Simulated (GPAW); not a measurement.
# GaSb: what the settings do to the optical spectrum

Aim: to see which settings the spectrum of GaSb depends on, and what each costs. The cell comes from an older database entry, whose edges can differ from later determinations, mostly by under a per cent.

Main program and level: GPAW 26.7.0; DFT, PBE, plane-wave PAW (GPAW data sets), scalar-relativistic, RPA, optical limit.

The database entry behind the starting cell differs from later determinations by our own check (about 0.4 % long), so it need not match the best structure at ambient conditions.

### 1. Set-up

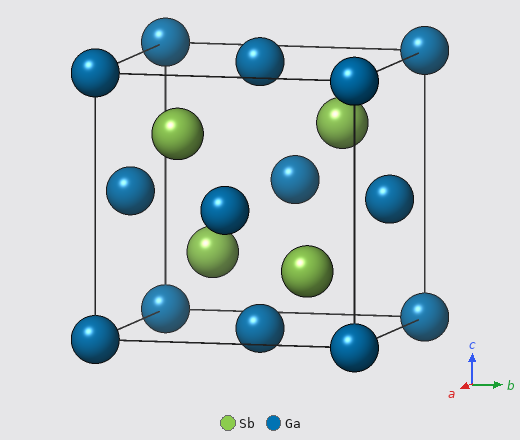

The cell as given, slightly off an axis (antimony green, gallium blue). This picture shows the conventional cell, with its axes. Some periodic images of atoms are drawn too.

### 2. Ground state

The self-consistent density comes first; it also tells whether there is a gap, which decides the occupations and the need for a Drude term.

This step: DFT, PBE, plane-wave PAW (GPAW data sets), scalar-relativistic, ground state (GPAW 26.7.0).

The input, gs.py:

```python
from ase import Atoms
from ase.dft.bandgap import bandgap
from gpaw import GPAW, PW, FermiDirac

atoms = Atoms(['Sb', 'Ga'],
              cell=[[0.000000000000, 3.059000000000, 3.059000000000],
                    [3.059000000000, 0.000000000000, 3.059000000000],
                    [3.059000000000, 3.059000000000, 0.000000000000]],
              scaled_positions=[[0.750000000000, 0.750000000000, 0.750000000000],
                                [0.000000000000, 0.000000000000, 0.000000000000]],
              pbc=[True, True, True])
atoms.calc = GPAW(mode=PW(500), xc='PBE', kpts={'size': (6, 6, 6), 'gamma': True},
                  occupations=FermiDirac(0.05), maxiter=150, txt='gs.txt')
print('energy (eV)', atoms.get_potential_energy())
print('Fermi level (eV)', atoms.calc.get_fermi_level())
print('valence electrons', atoms.calc.get_number_of_electrons())
print('gap (eV)', bandgap(atoms.calc, output=None)[0])
print('direct gap (eV)', bandgap(atoms.calc, direct=True, output=None)[0])
atoms.calc.write('gs.gpw')
```

Run with:

```sh
$ OMP_NUM_THREADS=1 python gs.py
```

Numbers of over 12 decimals in the logs are rounded to 6 here.

Output:

```text
__  _  _
 | _ |_)|_||  |
 |__||  | ||/\| - 26.7.0

Versions:
  Python: 3.12.14
  ASE:    3.29.0
  Numpy:  2.5.5
  Scipy:  1.18.1
  Libxc:  7.0.0

Input parameters:
  mode=PW(ecut=500.0),
  kpts=MonkhorstPack(size=(6, 6, 6), gamma=True),
  maxiter=150,
  occupations=Occupations(name='fermi-dirac', width=0.05, fixmagmom=False),
  xc=XC(name='PBE')

Diagonalizing LCAO Hamiltonian
Converting LCAO to pw mode

[...]
|          1 |       -23.854 |     2.000 |
|          2 |       -23.854 |     2.000 |
[...]
|         11 |         7.701 |     0.000 |
|         12 |         7.701 |     0.000 |

Gap: 0.089 eV
Transition (v -> c):
  (s=0, k=0, n=8, [0.00, 0.00, 0.00]) -> (s=0, k=0, n=9, [0.00, 0.00, 0.00])
No difference between direct/indirect transitions

--- standard output ---
energy (eV) -7.610793
Fermi level (eV) 4.970125
valence electrons 18.0
gap (eV) 0.089451
direct gap (eV) 0.089451
[key lines of the parts left out:]
Converged in 9 steps
Free energy:      -7.611264
dipole moment: (-11.037508, -11.037508, -11.037508)  # |e|*Ang
```

The job ended after 8.4 s (1 thread of Arm Neoverse V1, shared host; peak memory 0.14 GiB).

Read-outs, printed or worked out from the files:

- energy: -7.611 eV
- Fermi energy: 4.970 eV
- electrons: 18

The gap, 0.09 eV, is so small that the occupations stay smeared, and the carriers that the smearing makes get a Drude term.

### 3. Bands for the response

At the fixed density, many empty bands are solved on the mesh of the response, since the spectrum sums over them.

This step: DFT, PBE, plane-wave PAW (GPAW data sets), scalar-relativistic, bands at fixed density (GPAW 26.7.0).

The input, nscf.py:

```python
from ase.dft.bandgap import bandgap
from gpaw import GPAW, FermiDirac

calc = GPAW('gs.gpw').fixed_density(kpts={'size': (10, 10, 10), 'gamma': True}, nbands=44, convergence={'bands': 38},
                                    occupations=FermiDirac(0.05), txt='nscf.txt')
print('gap (eV)', bandgap(calc, output=None)[0])
print('direct gap (eV)', bandgap(calc, direct=True, output=None)[0])
print('top band over the Fermi level (eV)', min(calc.get_eigenvalues(kpt=k)[37] for k in range(len(calc.get_ibz_k_points()))) - calc.get_fermi_level())
calc.write('full.gpw', mode='all')
```

Run with:

```sh
$ OMP_NUM_THREADS=1 python nscf.py
```

Output:

```text
Diagonalizing LCAO Hamiltonian
Converting LCAO to pw mode
convergence criteria:
- Maximum integral of absolute [eigenst]ate change: 4e-08 eV^2 / valence electron
maximum number of iterations: 150

SCF iterations
|iter     |      energy | eigst |  dens |
|iter:   1||             | +3.70 |       |
|iter:   2||             | +2.30 |       |
|iter:   3||             | +1.42 |       |
[...]
|iter:  14||             | -6.63 |       |
|iter:  15||             | -7.18 |       |
|iter:  16||             | -7.62c|       |
SCF steps: 16
  __  _  _
 | _ |_)|_||  |
 |__||  | ||/\| - 26.7.0

Versions:
  Python: 3.12.14
  ASE:    3.29.0
  Numpy:  2.5.5
  Scipy:  1.18.1
  Libxc:  7.0.0

Input parameters:
  mode=PW(ecut=500.0),
  convergence={'bands': 38},
  gpts=array([24, 24, 24]),
  kpts=MonkhorstPack(size=(10, 10, 10), gamma=True),
  maxiter=150,
  nbands=44,
  occupations=Occupations(name='fermi-dirac', width=0.05, fixmagmom=False),
  parallel={},
  xc=XC(name='PBE')

--- standard output ---
gap (eV) 0.089451
direct gap (eV) 0.089451
top band over the Fermi level (eV) 28.272599
```

Run time: 95 s. Hardware: 1 thread; peak memory 0.21 GiB.

### 4. Dielectric function, RPA

Transitions between filled and empty bands, summed over the zone, give the optical response, so mesh, band count and broadening shape it.

The induced potential is part of this response.

This step: DFT, PBE, plane-wave PAW (GPAW data sets), scalar-relativistic, RPA, optical limit (GPAW 26.7.0).

The input, df.py:

```python
from gpaw.response.df import DielectricFunction

df = DielectricFunction('full.gpw', frequencies={'type': 'nonlinear', 'domega0': 0.03, 'omega2': 8},
                        ecut=60,
                        eta=0.1,
                        nbands=38,
                        rate=0.1,
                        txt='df.txt')
for direction in ['x']:
    df.get_dielectric_function(xc='RPA', direction=direction, filename=f'df_{direction}.csv')
```

Run with:

```sh
$ OMP_NUM_THREADS=1 python df.py
```

Output:

```text
Using integrator: PointIntegrator
NonLinearFrequencyDescriptor(from 0.000 to 60.499 eV, 489 points)
Nonperiodic BCs:  [False False False]
Using integrator: PointIntegrator
NonLinearFrequencyDescriptor(from 0.000 to 60.499 eV, 489 points)
Nonperiodic BCs:  [False False False]
Using integrator: PointIntegrator

Calculating chi0 body with:
    Ground state adapter containing:
    Number of spins: 1
    Number of kpoints: 1000
    Number of irreducible kpoints: 47
    Number of completely occupied states: 6
    Number of partially occupied states: 10

[...]
Integral kind: spectral function wings

Calculating drude chi0 with:
    Number of frequency points:489
    Plasma frequency decay rate: 0.1 eV

    Ground state adapter containing:
    Number of spins: 1
    Number of kpoints: 1000
    Number of irreducible kpoints: 47
    Number of completely occupied states: 6
    Number of partially occupied states: 10

Symmetries of q_c:
    Direct symmetries (Uq -> q): 24
    Indirect symmetries (TUq -> q): 24
In total 48 allowed symmetries.

47 groups of equivalent kpoints. 95.3% reduction.

Integral kind: intraband
Plasma frequency:
[[0.19+0.j 0.  +0.j 0.  +0.j]
 [0.  +0.j 0.19+0.j 0.  +0.j]
 [0.  +0.j 0.  +0.j 0.19+0.j]]
```

Elapsed: 14 s, on 1 thread; peak memory 0.3 GiB.

Numbers from this step:

* centre of weight of the strongest loss peak in the window: 15.01 eV

The Im ε, E ∥ x has structure finer than the step of the table below, so its rows give means over 2 eV, whole bins alone (the curve runs from 0.305 to 21.9 eV). Peaks (eV: height): 1.2: 13.8, 1.6: 31.1, 2.8: 14.7, 3.6: 31.5, 4.5: 16.1.

Sum at mesh points, not converged in k. Im ε, E ∥ x against photon energy; means over each step:

| photon energy (eV) | Im ε, E ∥ x |
| --- | --- |
| 2 | 13.5 |
| 4 | 14.9 |
| 6 | 4.38 |
| 8 | 1.86 |
| 10 | 0.911 |
| 12 | 0.521 |
| 14 | 0.306 |
| 16 | 0.231 |
| 18 | 0.151 |
| 20 | 0.115 |

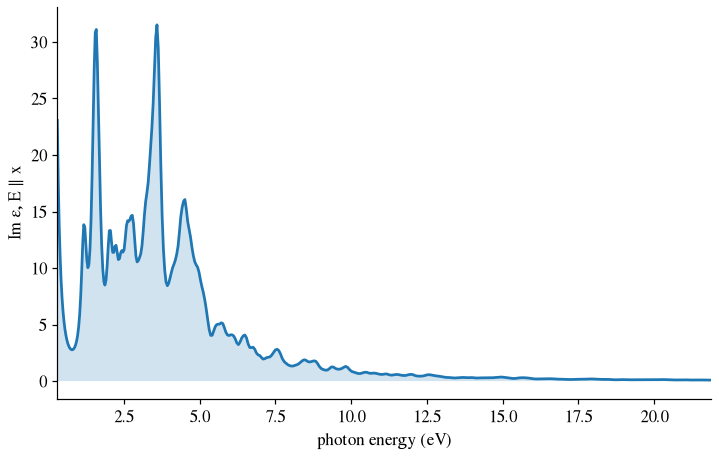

Im ε, E ∥ x against photon energy.

### 5. ALDA kernel

ALDA on top of RPA lets exchange and correlation respond too.

This step: DFT, PBE, plane-wave PAW (GPAW data sets), scalar-relativistic, linear-response TDDFT with the ALDA kernel, optical limit (GPAW 26.7.0).

df.py, as its differences from that of step 4:

```diff
@@ -9,2 +9,2 @@
 for direction in ['x']:
-    df.get_dielectric_function(xc='RPA', direction=direction, filename=f'df_{direction}.csv')
+    df.get_dielectric_function(xc='ALDA', direction=direction, filename=f'df_{direction}.csv')
```

Run with:

```sh
$ OMP_NUM_THREADS=1 python df.py
```

Output:

```text
Using integrator: PointIntegrator
NonLinearFrequencyDescriptor(from 0.000 to 60.499 eV, 489 points)
Nonperiodic BCs:  [False False False]
Using integrator: PointIntegrator
NonLinearFrequencyDescriptor(from 0.000 to 60.499 eV, 489 points)
Nonperiodic BCs:  [False False False]
Using integrator: PointIntegrator

Calculating chi0 body with:
    Ground state adapter containing:
    Number of spins: 1
    Number of kpoints: 1000
    Number of irreducible kpoints: 47
    Number of completely occupied states: 6
    Number of partially occupied states: 10

[...]
Integral kind: spectral function wings

Calculating drude chi0 with:
    Number of frequency points:489
    Plasma frequency decay rate: 0.1 eV

    Ground state adapter containing:
    Number of spins: 1
    Number of kpoints: 1000
    Number of irreducible kpoints: 47
    Number of completely occupied states: 6
    Number of partially occupied states: 10

Symmetries of q_c:
    Direct symmetries (Uq -> q): 24
    Indirect symmetries (TUq -> q): 24
In total 48 allowed symmetries.

47 groups of equivalent kpoints. 95.3% reduction.

Integral kind: intraband
Plasma frequency:
[[0.19+0.j 0.  +0.j 0.  +0.j]
 [0.  +0.j 0.19+0.j 0.  +0.j]
 [0.  +0.j 0.  +0.j 0.19+0.j]]
```

Wall time 18 s (1 thread); peak memory 0.77 GiB.

Numbers from this step:

| Property | Result |
| --- | --- |
| centre of weight of the strongest loss peak in the window | 15.18 eV |

The Im ε has structure finer than the step of the table below, so its rows give means over 2 eV, whole bins alone (the curve runs from 0.305 to 21.9 eV). Peaks (eV: height): base run 1.2: 13.8, 1.6: 31.1, 2.8: 14.7, 3.6: 31.5, 4.5: 16.1; ALDA kernel 1.2: 14.5, 1.6: 32.4, 2.8: 15.9, 3.6: 32.7, 4.5: 16.6.

The runs together. The Im ε by photon energy; means over each step:

| photon energy (eV) | base run | ALDA kernel |
| --- | --- | --- |
| 2 | 13.5 | 14.4 |
| 4 | 14.9 | 15.7 |
| 6 | 4.38 | 4.26 |
| 8 | 1.86 | 1.82 |
| 10 | 0.911 | 0.872 |
| 12 | 0.521 | 0.508 |
| 14 | 0.306 | 0.301 |
| 16 | 0.231 | 0.213 |
| 18 | 0.151 | 0.138 |
| 20 | 0.115 | 0.103 |

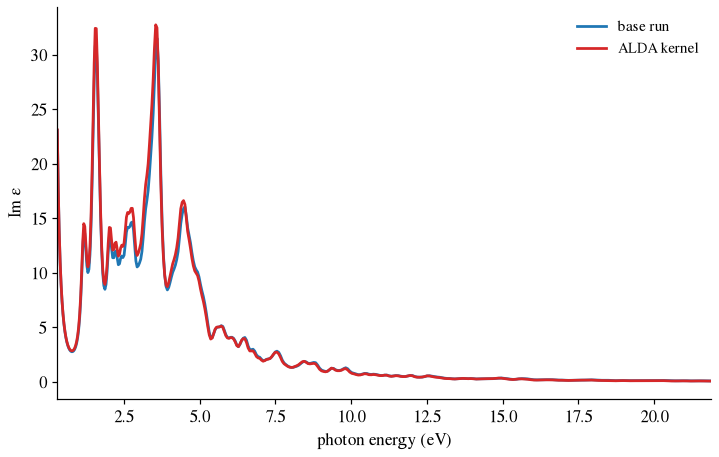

Im ε against photon energy.

The centre of weight of the strongest loss peak goes from 15.0 to 15.2 eV, at about the same cost with the bands' step included (this step alone took 18 s, against 14 s).

### 6. Summary of results

| Property | Result |
| --- | --- |
| centre of weight of the strongest loss peak in the window, first axis | 15.0 eV |

**Reading.** The centre of weight of the loss peak moves in “ALDA kernel” (+1 %). The carriers' damping of 0.1 eV is typed, not computed; it shapes the response at the lowest energies. Spin-orbit coupling is left out although heavy atoms are present. The gap is so small that the smearing puts carriers across it; at a true gap they would be absent, and excitons are missing too. GPAW's carrier term has the form −ωp²/(ω + i·rate)², which damps like twice the rate and fails at low energy, so the curves leave the lowest energies out. In the base run the sum runs over mesh points 0.18 Å⁻¹ apart with no interpolation, so peaks are partly noise of the mesh, and the Drude plasma energy, a sum over the Fermi surface, isn't converged.

[Machine, clock and banner lines and Python warnings are left out of the logs.]

[Logs are printed without paths, hosts, clocks, repeated set-up lines and the standing remarks that a program may print on its own settings, such as how far it seeks lower states.]

[Hosts, paths, dates, database ids (printed as entryN), source tags and the programs' standing remarks are cut or masked in the printed files.]
